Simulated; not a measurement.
**V_Zr (−1) in a 96-atom cell of ZrO2 (P2_1/c)**

Wanted: the geometry of V_Zr at charge −1 in ZrO2 (P2_1/c), and the states that it brings. We take a cell of 96 host atoms with 1 Zr taken out.

Calculated with an electronic-structure code; plane-wave PAW DFT, r2SCAN; relaxation and single points of a defect supercell at fixed charge in a uniform background.

## 1. Set-up

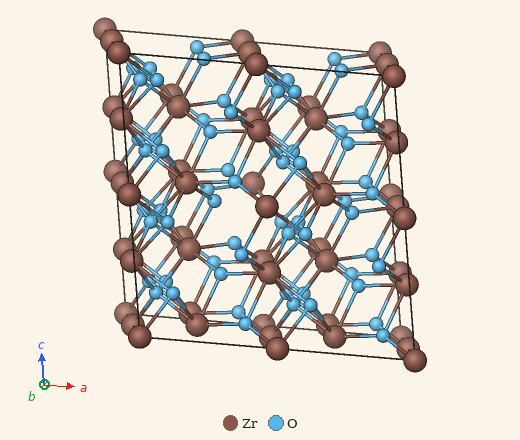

The cell as given, slightly off an axis (zirconium brown, oxygen blue). Bonds to atoms that aren't drawn are left out. Some periodic images of atoms are drawn too.

The cell holds 95 atoms: 31 Zr and 64 O. Its edges and angles: a = 10.304 Å, b = 10.454 Å, c = 10.658 Å, α = 90.0°, β = 99.4°, γ = 90.0°. It derives from ZrO2 (space group P2_1/c). Nearest the centre at fractional (0.638, 0.521, 0.605): O89 at 2.05 Å, O24 at 2.07 Å, O68 at 2.15 Å, O77 at 2.16 Å, O90 at 2.17 Å, O92 at 2.26 Å, O58 at 2.27 Å, Zr1 at 3.35 Å. The cell carries charge −1.

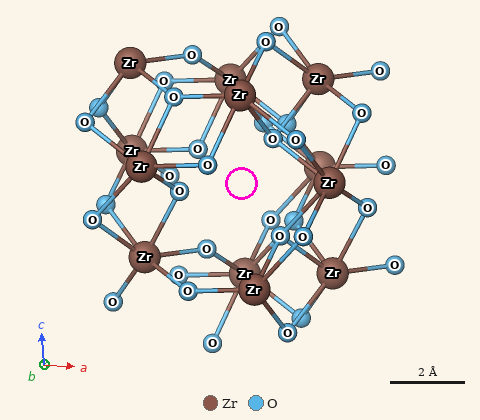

The atoms within 5 Å of the centre. A ring marks the centre wherever it is empty.

Known beforehand: the electronic dielectric constant, principal values (4.99, 5.46, 5.48), and the static one, principal values (17.55, 22.75, 24.92), computed on the host (DFPT, PBEsol, on the r2SCAN cell), and a cell off the functional's own equilibrium shifts the ionic part.

The cell's shortest repeat is 10.3 Å.

The run is spin-polarised, with the moment locked to 3 μB.

## 2. Relaxing the atoms, r2SCAN

Each atom starts 0.05 Å or so off its site in a random direction. Forces are taken at one point at (¼, ¼, ¼). The cell holds 1 electron more than the neutral one, with a uniform background that keeps it neutral on the whole. The moment is locked at 3 μB to get this spin state; other moments, where tried, are runs of their own.

qm1_M3.relax/input.yaml

```yaml
crystal:
  lattice:
    - [10.30448695, 0.0, 0.0035282]
    - [0.0, 10.45403707, 0.0]
    - [-1.74354139, 0.0, 10.51483533]
  atoms:
    - { symbol: Zr, position: [0.36192815, 0.47894413, 0.39512011] }
    - { symbol: Zr, position: [0.36192815, 0.27105587, 0.14512011] }
[... 7 atom lines left out ...]
    - { symbol: O, position: [0.22480158, 0.37131398, 0.48895344] }
    - { symbol: O, position: [0.46539761, 0.33315555, 0.32798759] }
[... 1 atom line left out ...]
    - { symbol: Zr, position: [0.36192815, 0.47894413, 0.89512011] }
    - { symbol: Zr, position: [0.36192815, 0.27105587, 0.64512011] }
[... 5 atom lines left out ...]
    - { symbol: O, position: [0.22480158, 0.37868602, 0.73895344] }
[... 2 atom lines left out ...]
    - { symbol: O, position: [0.46539761, 0.33315555, 0.82798759] }
    - { symbol: O, position: [0.46539761, 0.41684445, 0.57798759] }
[... 4 atom lines left out ...]
    - { symbol: O, position: [0.03460239, 0.58315555, 0.42201241] }
[... 3 atom lines left out ...]
    - { symbol: O, position: [0.27519842, 0.62131398, 0.26104656] }
[... 1 atom line left out ...]
    - { symbol: O, position: [0.46539761, 0.83315555, 0.32798759] }
[... 2 atom lines left out ...]
    - { symbol: Zr, position: [0.36192815, 0.77105587, 0.64512011] }
[... 2 atom lines left out ...]
    - { symbol: O, position: [0.03460239, 0.58315555, 0.92201241] }
    - { symbol: O, position: [0.03460239, 0.66684445, 0.67201241] }
    - { symbol: O, position: [0.27519842, 0.62868602, 0.51104656] }
[... 1 atom line left out ...]
    - { symbol: O, position: [0.27519842, 0.62131398, 0.76104656] }
[... 1 atom line left out ...]
    - { symbol: O, position: [0.46539761, 0.83315555, 0.82798759] }
    - { symbol: O, position: [0.46539761, 0.91684445, 0.57798759] }
    - { symbol: Zr, position: [0.86192815, 0.47894413, 0.39512011] }
[... 1 atom line left out ...]
    - { symbol: Zr, position: [0.63807185, 0.22894413, 0.35487989] }
[... 4 atom lines left out ...]
    - { symbol: O, position: [0.72480158, 0.37868602, 0.23895344] }
[... 1 atom line left out ...]
    - { symbol: O, position: [0.72480158, 0.37131398, 0.48895344] }
[... 2 atom lines left out ...]
    - { symbol: Zr, position: [0.86192815, 0.47894413, 0.89512011] }
    - { symbol: Zr, position: [0.86192815, 0.27105587, 0.64512011] }
    - { symbol: Zr, position: [0.63807185, 0.22894413, 0.85487989] }
[... 2 atom lines left out ...]
    - { symbol: O, position: [0.53460239, 0.16684445, 0.67201241] }
    - { symbol: O, position: [0.77519842, 0.12868602, 0.51104656] }
    - { symbol: O, position: [0.72480158, 0.37868602, 0.73895344] }
    - { symbol: O, position: [0.77519842, 0.12131398, 0.76104656] }
    - { symbol: O, position: [0.72480158, 0.37131398, 0.98895344] }
    - { symbol: O, position: [0.96539761, 0.33315555, 0.82798759] }
    - { symbol: O, position: [0.96539761, 0.41684445, 0.57798759] }
[... 2 atom lines left out ...]
    - { symbol: Zr, position: [0.63807185, 0.72894413, 0.35487989] }
[... 1 atom line left out ...]
    - { symbol: O, position: [0.53460239, 0.58315555, 0.42201241] }
    - { symbol: O, position: [0.53460239, 0.66684445, 0.17201241] }
    - { symbol: O, position: [0.77519842, 0.62868602, 0.01104656] }
[... 1 atom line left out ...]
    - { symbol: O, position: [0.77519842, 0.62131398, 0.26104656] }
    - { symbol: O, position: [0.72480158, 0.87131398, 0.48895344] }
[... 3 atom lines left out ...]
    - { symbol: Zr, position: [0.86192815, 0.77105587, 0.64512011] }
    - { symbol: Zr, position: [0.63807185, 0.72894413, 0.85487989] }
    - { symbol: O, position: [0.53460239, 0.58315555, 0.92201241] }
    - { symbol: O, position: [0.53460239, 0.66684445, 0.67201241] }
    - { symbol: O, position: [0.77519842, 0.62868602, 0.51104656] }
    - { symbol: O, position: [0.72480158, 0.87868602, 0.73895344] }
    - { symbol: O, position: [0.77519842, 0.62131398, 0.76104656] }
[... 2 atom lines left out ...]
    - { symbol: O, position: [0.96539761, 0.91684445, 0.57798759] }
  host:
    repeats: [2, 2, 2]
    atoms:
      - { symbol: Zr, position: [0.72385629, 0.95788826, 0.79024022] }
      - { symbol: Zr, position: [0.72385629, 0.54211174, 0.29024022] }
      # ... 10 more atoms of the perfect host
total_charge: -1
basis:
  ecutwfc: 500
  xc_grid: 2
hamiltonian:
  xc: r2scan
  pseudopotentials: { kind: paw, paw: { folder: soft_1 } }
kpoints:
  mp_grid: { grid: [1, 1, 1], shift: [0.25, 0.25, 0.25] }
magnetization:
  spin_polarized: true
  initial_magnetization: 3
  spin_locking: { lock_magnetization: hard }
scf:
  occupations: { method: fixed }
  max_iter: 60
output:
  forces: true
  charged_corrections:
    epsilon: [[5.41, 0.0, 0.17], [0.0, 5.46, 0.0], [0.17, 0.0, 5.06]]
    static_epsilon: [[24.57, 0.0, 1.56], [0.0, 22.75, 0.0], [1.56, 0.0, 17.9]]
    defect_position: [0.638072, 0.521056, 0.60488]
relax:
  f_tol: 0.02
  max_steps: 80
  random_displacement: { amplitude: 0.05, seed: 8818 }
checkpoint:
  write: "../qm1_M3.relax.run"
  compress: false
  write_wavefunctions: true
  write_every: 100000
```

Started as:

```console
dft run input.yaml --threads 32 --pin off --max-ram 56524MiB --backend cuda --events-out ev --progress --plain --runs-dir out --max-vram 78GiB
```

The log of the run:

```text
[... repeated set-up lines and file paths are left out, and long positions are rounded to six places ...]
Warning: This run holds its total moment fixed (magnetization.spin_locking.lock_magnetization: hard) and mixes its density by anderson or broyden (scf.mixing.algorithm, typed or taken by auto). Slabs  [...]
Engine: dft, aarch64-unknown-linux-gnu
[...]
Pseudopotential: Zr, paw, valence charge 12, recommended cutoff 500 eV (meta_gga), soft_1/Zr.paw
Pseudopotential: O, paw, valence charge 6, recommended cutoff 500 eV (meta_gga), soft_1/O.paw
Functional definition: r2SCAN
[...]
Crystal: 95 atoms, lattice volume = 1132.759 Å³
Basis set: ecut = 500 eV, 28759 PW (Γ), exchange–correlation on 160×160×160 points (8 copies of the dense FFT grid, shifted against one another)
[...]
SCF iter  22: F=-166598.358175 eV  HF=-166598.358174 eV  |F-HF|=8.82e-7  |Δ(HF+E_count)|=   4.92e-6  Δρ=2.09e-5 (↑1.43e-5 ↓2.09e-5)  dr2=6.56e-6  dr2_τ=6.00e-8  dr2_m=1.83e-7  M=3.000 μB ∫|m|=3.509 μB [...]
SCF 1 converged in 22 iterations: F = -166598.358175 eV  dr2 = 6.56e-6
[...]
relax step   1: F+E_penalty+E_count = -166598.35817514 eV  Δ(F+E_penalty+E_count) = +0.000e0 eV  max|allowed force component| = 2.494e0 eV/Å  Δτ_max = 0.0000 Å  (22 SCF iters, dr2 threshold 1.00e-5 eV [...]
[... the SCF cycles and remarks between the steps are left out from here to the last step ...]
relax step   7: F+E_penalty+E_count = -166601.71379838 eV  Δ(F+E_penalty+E_count) = -1.169e-2 eV  max|allowed force component| = 2.307e-1 eV/Å  Δτ_max = 0.0524 Å  (10 SCF iters, dr2 threshold 4.02e-6  [...]
relax step  10: F+E_penalty+E_count = -166601.72053163 eV  Δ(F+E_penalty+E_count) = +2.432e-2 eV  max|allowed force component| = 6.270e-1 eV/Å  Δτ_max = 0.0981 Å  (7 SCF iters, dr2 threshold 7.79e-5 e [...]
[...]
relax step  13: F+E_penalty+E_count = -166601.76941231 eV  Δ(F+E_penalty+E_count) = -1.574e-3 eV  max|allowed force component| = 4.278e-2 eV/Å  Δτ_max = 0.0076 Å  (7 SCF iters, dr2 threshold 1.06e-6 e [...]
[...]
SCF 15 converged in 2 iterations: F = -166601.769855 eV  dr2 = 1.14e-8
[...]
```

It took 22 s on 1 × NVIDIA GB200 with 32 threads of Arm Neoverse V2, shared host; peak memory 3 GiB.

Relaxation path:

```tsv
step	energy less that of the first step (eV)	largest force component (eV/Å)
1	0.0000	2.4944
3	-3.1790	0.4517
5	-3.3288	0.1571
7	-3.3556	0.2307
9	-3.3867	0.2791
11	-3.4066	0.0974
13	-3.4112	0.0428
14	-3.4117	0.0165
```

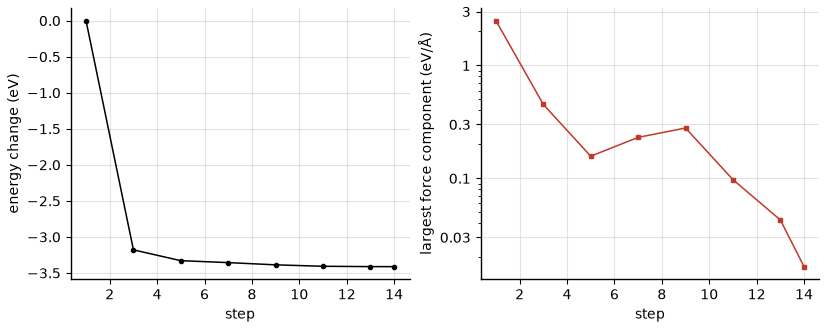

Energy and largest force along the relaxation.

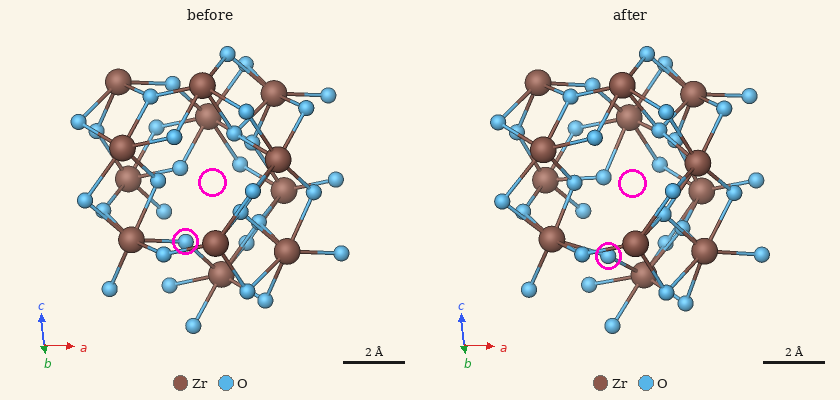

Before and after: the atoms that start within 5 Å of the centre. O77, which moves most, is ringed if it is among them. A ring with no atom in it marks the empty centre.

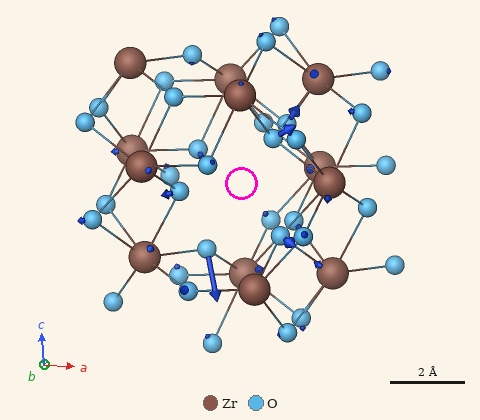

Displacements in the relaxation from the typed sites near the centre, exaggerated, the mean shift taken out; the longest in the cell stands for 0.50 Å. A ring marks the centre wherever it is empty.

The atoms that moved most (Å, from the sites as typed, ahead of the random displacement, the mean shift of all atoms taken out):

```tsv
atom	dx	dy	dz	length
O77	0.129	-0.137	-0.462	0.499
O89	0.128	0.282	-0.217	0.378
O68	0.163	-0.090	0.126	0.225
O90	0.124	0.105	-0.141	0.215
O92	0.088	0.118	0.140	0.203
O58	0.111	-0.137	-0.062	0.187
O24	-0.114	0.048	-0.042	0.131
Zr86	-0.069	-0.094	-0.010	0.118
```

The largest force component ends at 0.0165 eV/Å, within the tolerance of 0.02 eV/Å. The energy fell by 3.41 eV, counted from the randomly displaced start.

The atoms nearest to the centre after the run:

```tsv
atom	distance (Å)
O24	2.149
O89	2.151
O68	2.350
O90	2.379
O58	2.445
O92	2.457
O77	2.517
Zr1	3.313
Zr86	3.345
```

## 3. Single point on the relaxed structure

The relaxed structure is kept and the sampling changed to a 2×2×2 shifted mesh. This run also reports how far each state near the gap is spread, and the spin density at the nuclei.

The sampling is now a 2×2×2 shifted mesh.

qm1_M3.point/input.yaml

```yaml
crystal:
  checkpoint: "../qm1_M3.relax.run"
  host: checkpoint
total_charge: -1
basis:
  ecutwfc: 500
  xc_grid: 2
hamiltonian:
  xc: r2scan
  pseudopotentials: { kind: paw, paw: { folder: soft_1 } }
kpoints:
  mp_grid: { grid: [2, 2, 2], shift: [0.5, 0.5, 0.5] }
magnetization:
  spin_polarized: true
  initial_magnetization: 3
  spin_locking: { lock_magnetization: hard }
scf:
  occupations: { method: fermi_dirac, width: 0.01 }
  max_iter: 60
output:
  forces: true
  eigenvalues: true
  charged_corrections:
    epsilon: [[5.41, 0.0, 0.17], [0.0, 5.46, 0.0], [0.17, 0.0, 5.06]]
    static_epsilon: [[24.57, 0.0, 1.56], [0.0, 22.75, 0.0], [1.56, 0.0, 17.9]]
    defect_position: [0.638072, 0.521056, 0.60488]
  eigenstates: { localisation: true }
  populations: true
  efg: {}
checkpoint:
  read: "../qm1_M3.relax.run"
  write: "../qm1_M3.point.run"
  compress: false
  write_wavefunctions: false
  write_every: 100000
```

The log of the run:

```text
[...]
crystal.checkpoint: the structure is that of <dir>, a `relax` run, at its step 14: its result, under r2scan at a charge of -1 e; 95 atoms read, 0 with a starting moment; crystal.structure_sha256 for t [...]
Zr: output.efg is read without spin–orbit coupling, which moves field gradients at and beside such atoms by some per cent and up to a factor of two; PAW files take it under magnetization.noncollinear  [...]
[...]
Crystal: 95 atoms, lattice volume = 1132.759 Å³
Basis set: ecut = 500 eV, 28759 PW (Γ), exchange–correlation on 160×160×160 points (8 copies of the dense FFT grid, shifted against one another)
[...]
k-points: 4 of 8 (time reversal used)
[...]
SCF iter   1: F=—  HF=-166601.757265 eV  |F-HF|=—  |Δ(HF+E_count)|=         —  Δρ=5.27e-5 (↑2.26e-5 ↓5.27e-5)  dr2=3.38e-5  dr2_τ=6.04e-7  dr2_m=6.11e-6  M=3.000 μB ∫|m|=3.529 μB  β_m=1.20  ethr=4.25e [...]
[...]
SCF 1 converged in 6 iterations: F = -166601.757834 eV  dr2 = 7.30e-8
[...]
SCF converged after 6 iterations
[...]
--- Löwdin populations: 95 sites ---
[...]
spilling = 0.004170 (of n_electrons = 757.000000)
[...]
```

Wall time 14 s (1 × NVIDIA GB200 with 32 threads); peak memory 4 GiB.

Under r2SCAN at a 2×2×2 shifted mesh the largest force component on this structure is 0.01 eV/Å.

From eigenstates.tsv, first k-point; energies on the run's zero. The participation number counts the atoms that a state is spread over, of 95; bands count from 0.

```tsv
spin	band	energy (eV)	occupation	participation	largest share on	share
down	371	9.275	1.00	48.9	O35	0.04
down	372	9.329	1.00	34.2	O24	0.08
down	373	9.401	1.00	19.6	O92	0.17
down	374	9.449	1.00	25.1	O24	0.11
down	375	9.540	1.00	27.6	O24	0.08
down	376	9.570	1.00	9.3	O24	0.30
down	377	10.306	0.00	2.8	O68	0.54
down	378	10.742	0.00	2.9	O77	0.55
down	379	10.903	0.00	2.3	O89	0.65
down	380	13.935	0.00	49.6	Zr52	0.04
down	381	14.044	0.00	56.5	Zr73	0.04
up	374	9.235	1.00	51.7	O95	0.05
up	375	9.284	1.00	34.5	O92	0.07
up	376	9.345	1.00	18.0	O92	0.16
up	377	9.407	1.00	19.0	O24	0.16
up	378	9.479	1.00	9.3	O24	0.29
up	379	9.528	1.00	21.8	O59	0.09
up	380	13.928	0.00	49.7	Zr52	0.04
up	381	14.034	0.00	55.7	Zr73	0.04
up	382	14.125	0.00	54.9	Zr52	0.04
up	383	14.217	0.00	42.0	Zr2	0.06
up	384	14.242	0.00	39.5	Zr39	0.07
```

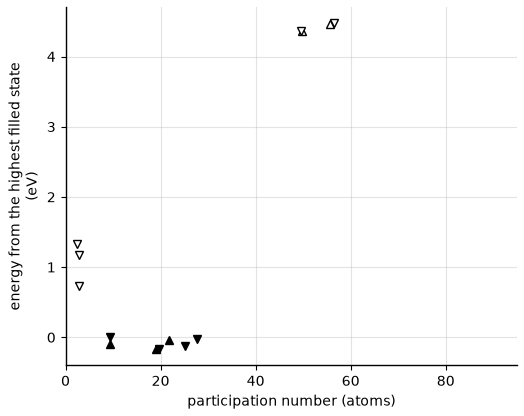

States next to the filling edge at the first k-point: energy against spread. Filled marks are occupied, open marks empty; triangles up and down are the spins.

Under r2SCAN at the first k-point of a 2×2×2 shifted mesh, the highest filled state is spin down, spread over 9 of 95 atoms, and the lowest empty one, 0.74 eV above it, is spin down, spread over 3 of 95 atoms.

The largest moments in the atoms' spheres: O89 0.75, O77 0.64, O68 0.58, O71 0.27, O78 0.20, O48 0.10 μB.

Isotropic hyperfine couplings from the contact spin densities (Fermi contact term with core polarisation, no dipolar part), the largest:

```tsv
atom	isotope	distance from the centre (Å)	contact spin density (e/Å³)	A (MHz)
O89	17O	2.15	0.718	-21.5
O77	17O	2.52	0.705	-21.1
O68	17O	2.35	0.635	-19.0
O71	17O	4.22	0.525	-15.7
O78	17O	4.78	0.414	-12.4
O24	17O	2.15	0.258	-7.7
Zr15	91Zr	6.21	0.372	-7.7
O48	17O	4.50	0.213	-6.4
Zr62	91Zr	3.44	-0.304	6.3
Zr38	91Zr	4.01	-0.270	5.6
```

From the caveats of place-levels on the r2SCAN run of this state at a 2×2×2 shifted mesh, each cut to its opening words:

- charge −1 (3 μB): it parts from the run at its places by a charge that spreads by about 3.5 Å along one vector (1.8 Å or more is wide), by its potential at epsilon [[5.41, 0, [...]
- charge −1 (3 μB): its displacements don't fall off away from the defect: farther atoms stand 0.02 Å off the host's places
- charge −1 (3 μB): flagged: stability check not made

## 4. What came out

| Property | Result |
| --- | --- |
| charge | −1 |
| total moment | 3.00 μB, locked in the input |
| energy over the lowest state of this charge, uncorrected | 0.20 eV |
| energy gained in the first finished relaxation of this state as set up | 3.41 eV, from the randomly displaced start |
| largest displacement from the ideal sites | 0.50 Å |
| atoms nearest to the centre | O 2.15, O 2.15, O 2.35, O 2.38, O 2.45, O 2.46, O 2.52 Å |
| correction by place-levels, image charge and alignment (r2SCAN) | 0.49 eV |
| highest filled state at the first k-point | spin down, spread over 9 of 95 atoms |
| lowest empty state at the first k-point | 0.74 eV above it, spin down, spread over 3 of 95 atoms |
| largest moment in an atom's sphere | 0.75 μB on O89 |
| largest contact hyperfine coupling | -21 MHz (17O, O89) |

What this shows: At charge −1 the cell relaxes by 3.41 eV from its start (a figure that depends in part on that start) in its first finished relaxation; after the last one (r2SCAN) atoms stand up to 0.50 Å from the ideal sites; at the first k-point the highest filled state is spread over 9 of 95 atoms and the lowest empty one lies 0.74 eV above it. place-levels (r2SCAN) holds charge −1 at 1 μB (lowest) and 3 μB (0.21 eV over the lowest), and puts (0/−1) at 0.21 eV and (−1/−2) at 0.56 eV above the valence top, with a gap of 4.16 eV. Another run of this charge, with another spin or start, lies 0.20 eV lower under r2SCAN at a 2×2×2 shifted mesh, so this is not the ground state. The energy fell by 3.412 eV from the randomly displaced start; against the sites as typed, O77 ends farthest off, by 0.50 Å, once the mean shift is taken out. Limits: r2SCAN makes the gap too small and tends to spread out bound carriers.

[Logs are printed without paths, hosts, clocks, repeated set-up lines and the standing remarks that a program may print on its own settings, such as how far it seeks lower states.]

[Hosts, paths, dates, database ids (printed as entryN), source tags and the programs' standing remarks are cut or masked in the printed files.]

[A defect's name tells the site on which it was built; relaxed atoms can leave that site.]

[For some hosts the program warned that the k-mesh of the response run may be too coarse for force constants and the static dielectric constant; such warnings are not shown here.]
